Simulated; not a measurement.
# Cr_Ga in GaN (F-43m), charge +1, part 2 of 2

Wanted: the geometry of Cr_Ga at charge +1 in GaN (F-43m), and the states that it brings. We take a cell of 54 host atoms with 1 Ga taken out and 1 Cr put in.

Plane-wave PAW DFT, r2SCAN; relaxation and single points of a defect supercell at fixed charge in a uniform background.

So far: Starting point; Relaxing the atoms, r2SCAN.

### 2. Relaxing the atoms, r2SCAN (continued)

Level of this step: plane-wave PAW DFT, r2SCAN; relaxation of all atoms of a defect supercell at fixed charge in a uniform background; PAW set soft_1.

Step by step:

```tsv
step	energy less that of the first step (eV)	largest force component (eV/Å)
1	0.0000	1.9044
2	-1.2294	1.0564
3	-1.7384	0.0626
4	-1.7391	0.0186
```

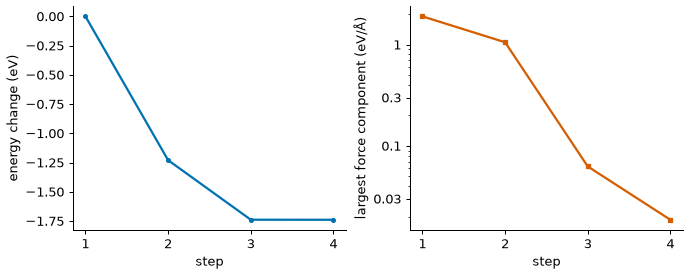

Energy and largest force along the relaxation.

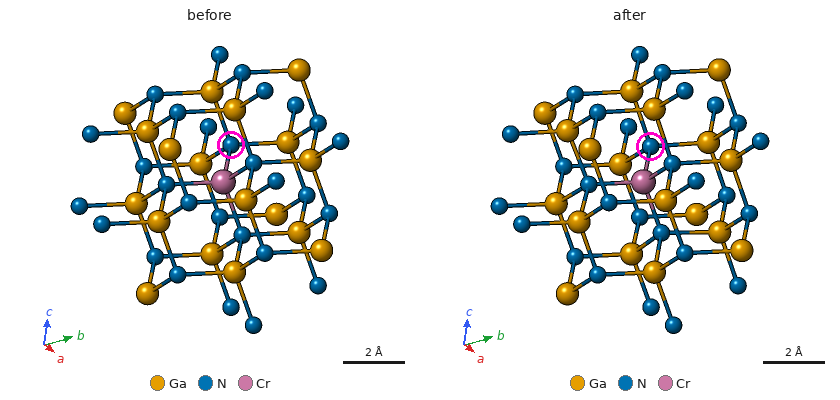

Before and after: the atoms that start within 5 Å of the centre. N18, which moves most, is ringed if it is among them.

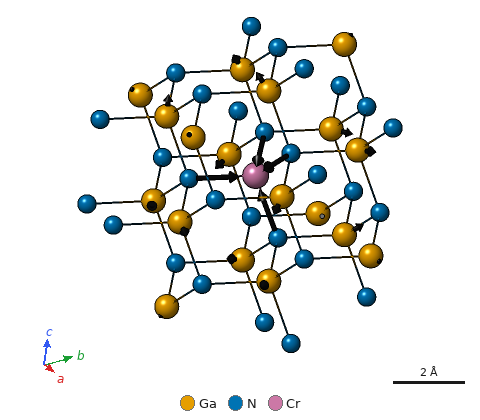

Displacements in the relaxation from the typed sites near the centre, exaggerated, the mean shift taken out; the longest in the cell stands for 0.08 Å.

The atoms that moved most (Å, from the sites as typed, ahead of the random displacement, the mean shift of all atoms taken out):

```tsv
atom	dx	dy	dz	length
N18	-0.050	0.046	0.046	0.082
N34	0.046	0.046	-0.049	0.082
N30	0.046	-0.049	0.046	0.082
N36	-0.047	-0.047	-0.047	0.081
Ga17	-0.021	-0.008	-0.008	0.024
Ga33	-0.008	-0.008	-0.020	0.023
Ga31	0.009	0.009	-0.020	0.023
Ga29	-0.008	-0.020	-0.008	0.023
```

The largest force component ends at 0.0186 eV/Å, within the tolerance of 0.02 eV/Å. The energy fell by 1.74 eV, counted from the randomly displaced start.

Neighbours of Cr35 at the end:

```tsv
atom	distance (Å)
N36	1.864
N18	1.866
N30	1.867
N34	1.867
Ga31	3.191
Ga23	3.191
Ga53	3.191
Ga13	3.191
Ga21	3.192
Ga5	3.192
Ga25	3.192
Ga47	3.192
Ga51	3.192
Ga17	3.194
Ga29	3.194
Ga33	3.194
```

### 3. Levels and charges at this geometry

This run also reports how far each state near the gap is spread.

Input file qp1.point/input.yaml:

```yaml
crystal:
  checkpoint: "../qp1.relax_smeared.run"
  host: checkpoint
total_charge: 1
basis:
  ecutwfc: 500
  xc_grid: 2
hamiltonian:
  xc: r2scan
  pseudopotentials: { kind: paw, paw: { folder: soft_1 } }
kpoints:
  mp_grid: { grid: [2, 2, 2], shift: [0.5, 0.5, 0.5] }
scf:
  occupations: { method: fermi_dirac, width: 0.01 }
  max_iter: 100
output:
  forces: true
  eigenvalues: true
  charged_corrections:
    epsilon: 6.0
    static_epsilon: 10.56
    defect_position: [0.333333, 0.666667, 0.666667]
  eigenstates: { localisation: true }
  populations: true
checkpoint:
  read: "../qp1.relax_smeared.run"
  write: "../qp1.point.run"
  compress: false
  write_wavefunctions: false
  write_every: 100000
```

On the command line:

```sh
$ dft run input.yaml --threads 4 --pin off --max-ram 15073MiB --backend cpu --events-out ev --progress --plain --runs-dir out
```

Numbers of over 12 decimals in the logs are rounded to 6 here.

Output:

```text
[...]
crystal.checkpoint: the structure is that of <dir>, a `relax` run, at its step 4: its result, under r2scan at a charge of 1 e; 54 atoms read, 0 with a starting moment; crystal.structure_sha256 for this input is
[...]
Crystal: 54 atoms, lattice volume = 614.353 Å³
Basis set: ecut = 500 eV, 15593 PW (Γ), exchange–correlation on 144×144×144 points (8 copies of the dense FFT grid, shifted against one another)
Bands: 297, of which v1, the nominal top of the filled ones, is band 243 counted from 1 (242 counted from 0)
Symmetry: 1 space group operations
[...]
k-points: 4 of 8 (time reversal used)
[...]
Stability of the state it starts from, as read at its close in the unpolarized treatment: not read negative (Ritz values of 1 − χ₀K, real part plus size of imaginary part, from 1.0 to 1.3, by its mixing steps under no symmetry)
[...]
SCF iter   1: F=—  HF=-112363.286403 eV  |F-HF|=—  |Δ(HF+E_count)|=         —  Δρ=1.13e-6  dr2=4.71e-9  dr2_τ=2.13e-10  ethr=3.06e-12  ⟨swp⟩=3.0  Hψ=2934  notcnv=0
[...]
SCF iter   2: F=-112363.286403 eV  HF=-112363.286403 eV  |F-HF|=1.22e-9  |Δ(HF+E_count)|=   3.91e-9  Δρ=1.46e-6  dr2=5.22e-9  dr2_τ=4.38e-10  ethr=1.00e-12  ⟨swp⟩=2.0  Hψ=2177  notcnv=0
SCF 1 converged in 2 iterations: F = -112363.286403 eV  dr2 = 5.22e-9
[...]
SCF converged after 2 iterations
Free energy (F): -112363.286403 eV
[...]
Internal energy: -112363.276807 eV  (E = F + TS)
E sigma→0 (E₀):  -112363.281605 eV
Entropy (-TS):   -0.009596 eV (-0.178 meV/atom)
Fermi energy:    11.047918 eV
[...]
--- Forces (eV/Å), atoms counted from 1 ---
  atom   1  Ga     0.00002554    -0.00101080    -0.00013535
  atom   2  N     -0.00297679     0.00037328     0.00191614
  [... 15 atoms left out ...]
  atom  18  N      0.00610007    -0.00738977    -0.00904461
  [... 2 atoms left out ...]
  atom  21  Ga     0.00038299    -0.00469300     0.00210747
  [... 8 atoms left out ...]
  atom  30  N     -0.00056125    -0.00204977    -0.00271776
  [... 2 atoms left out ...]
  atom  33  Ga     0.00453387     0.00244422     0.00859306
  atom  34  N     -0.00332197     0.00117859    -0.00212256
  atom  35  Cr     0.00423069     0.01605929     0.01865652
  atom  36  N     -0.00644655    -0.01249056    -0.01066138
  [... 10 atoms left out ...]
  atom  47  Ga    -0.00424592     0.00358640    -0.00055675
  [... 3 atoms left out ...]
  atom  51  Ga     0.00060060    -0.00496586     0.00234851
  [... 1 atom left out ...]
  atom  53  Ga    -0.00201486     0.00568000     0.00616029
  [... 1 atom left out ...]
  max |Σ_I F_I| component: 7.38e-3 eV/Å
--- Charged-cell corrections in eV (Makov–Payne, q = +1.000 e, ε = 6.000 of the electrons, 10.560 with the ions) ---
[...]
E_corr1          = +0.407697  (monopole, q²α_M/2εL)
  F Makov-Payne    = n/a  (the rows are of the electrons' constant alone; dft place-levels tells what screens the charge)
[...]
--- Band table (eV) ---
[...]
[... further k-points left out ...]
--- Löwdin populations: 54 sites ---
  site symbol       q [e]
     0     Ga     12.1496
     1      N      5.7974
  [... 15 atoms left out ...]
    17      N      5.7184
  [... 2 atoms left out ...]
    20     Ga     12.1673
  [... 8 atoms left out ...]
    29      N      5.7188
  [... 2 atoms left out ...]
    32     Ga     12.1651
    33      N      5.7188
    34     Cr     12.9112
    35      N      5.7195
  [... 10 atoms left out ...]
    46     Ga     12.1673
  [... 3 atoms left out ...]
    50     Ga     12.1673
  [... 1 atom left out ...]
    52     Ga     12.1664
  [... 1 atom left out ...]
  spilling = 0.001688 (of n_electrons = 486.000000)
```

Elapsed: 53 s, on 4 threads of Arm Neoverse V1, shared host; peak memory 4.3 GiB; 3.4 min of CPU time.

States next to the filling edge at the first k-point, on the run's own zero (eigenstates.tsv). The participation number counts the atoms that a state is spread over, of 54; bands count from 0.

```tsv
spin	band	energy (eV)	occupation	participation	largest share on	share
both	238	8.877	2.00	33.8	N38	0.05
both	239	8.877	2.00	33.8	N38	0.05
both	240	9.334	2.00	29.1	N2	0.06
both	241	9.334	2.00	29.1	N44	0.06
both	242	11.045	1.14	2.0	Cr35	0.69
both	243	11.045	1.13	2.0	Cr35	0.69
both	244	12.167	0.00	15.7	Cr35	0.23
both	245	12.676	0.00	7.2	Cr35	0.35
both	246	12.685	0.00	2.9	Cr35	0.57
both	247	12.686	0.00	2.9	Cr35	0.57
both	248	14.140	0.00	53.3	N36	0.03
```

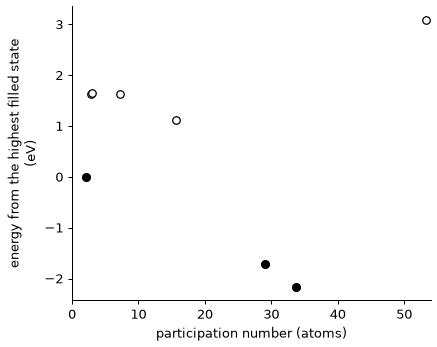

States next to the filling edge at the first k-point: energy against spread. Filled marks are occupied, open marks empty.

Löwdin populations of the atoms near the centre, and their excess over far atoms of the same element, which can also hold differences between inequivalent host sites (the log counts sites from 0):

```tsv
atom	distance from the centre (Å)	electrons	excess
Cr35	0.01	12.911	-
N34	1.86	5.719	-0.074
N30	1.86	5.719	-0.074
N36	1.87	5.719	-0.074
N18	1.87	5.718	-0.075
Ga51	3.18	12.167	0.017
Ga47	3.18	12.167	0.017
Ga33	3.19	12.165	0.015
```

From the caveats of place-levels on the r2SCAN run of this state at a 2×2×2 shifted mesh, each cut to its opening words:

- charge +1: it parts from the run at its places by a charge that spreads by about 1.5 Å along one vector (1.3 Å or more is wide), by its potential at epsilon 6, taken for [...]
- charge +1: its alignment with the host at atomic sites is doubtful: the mean over the far sites moves by -0.1423 eV from their farther parts to their nearer, more than [...]

### 4. What came out

```
charge                                                                 : +1
total moment                                                           : none, the run has no spin polarisation
energy over the lowest state of this charge, uncorrected               : 1.50 eV
energy gained in the first finished relaxation of this state as set up : 1.74 eV, from the randomly displaced start
largest displacement from the ideal sites                              : 0.08 Å
neighbours of Cr35                                                     : N 1.86, N 1.87, N 1.87, N 1.87, Ga 3.19, Ga 3.19, Ga 3.19, Ga 3.19, Ga 3.19, Ga 3.19, Ga 3.19, Ga 3.19, Ga 3.19, Ga 3.19 Å
correction by place-levels, image charge and alignment (r2SCAN)        : 0.24 eV
move of Cr35 off its site                                              : 0.00 Å
states at the filling edge                                             : filled in part
```

At charge +1 the cell relaxes by 1.74 eV from its start (a figure that depends in part on that start) in its first finished relaxation; after the last one (r2SCAN) atoms stand up to 0.08 Å from the ideal sites. place-levels (r2SCAN) holds charge +1 at 2 μB (lowest) and 0 μB (1.49 eV over the lowest), and puts (+1/0) at 1.85 eV above the valence top, with a gap of 2.17 eV. Another run of this charge, with another spin or start, lies 1.50 eV lower under r2SCAN at a 2×2×2 shifted mesh, so this is not the ground state. The energy fell by 1.739 eV from the randomly displaced start; against the sites as typed, N18 ends farthest off, by 0.08 Å, once the mean shift is taken out. Under r2SCAN at a 2×2×2 shifted mesh, some levels at the filling edge are filled in part, under a smearing of 0.01 eV. Fixed occupations did not converge here, and a width of 0.01 eV did. Limits: r2SCAN makes the gap too small and tends to spread out bound carriers.

[Logs are printed without paths, hosts, clocks, repeated set-up lines and the standing remarks that a program may print on its own settings, such as how far it seeks lower states.]

[Hosts, paths, dates, database ids (printed as entryN), source tags and the programs' standing remarks are cut or masked in the printed files.]

[A defect's name tells the site on which it was built; relaxed atoms can leave that site.]

[For some hosts the program warned that the k-mesh of the response run may be too coarse for force constants and the static dielectric constant; such warnings are not shown here.]
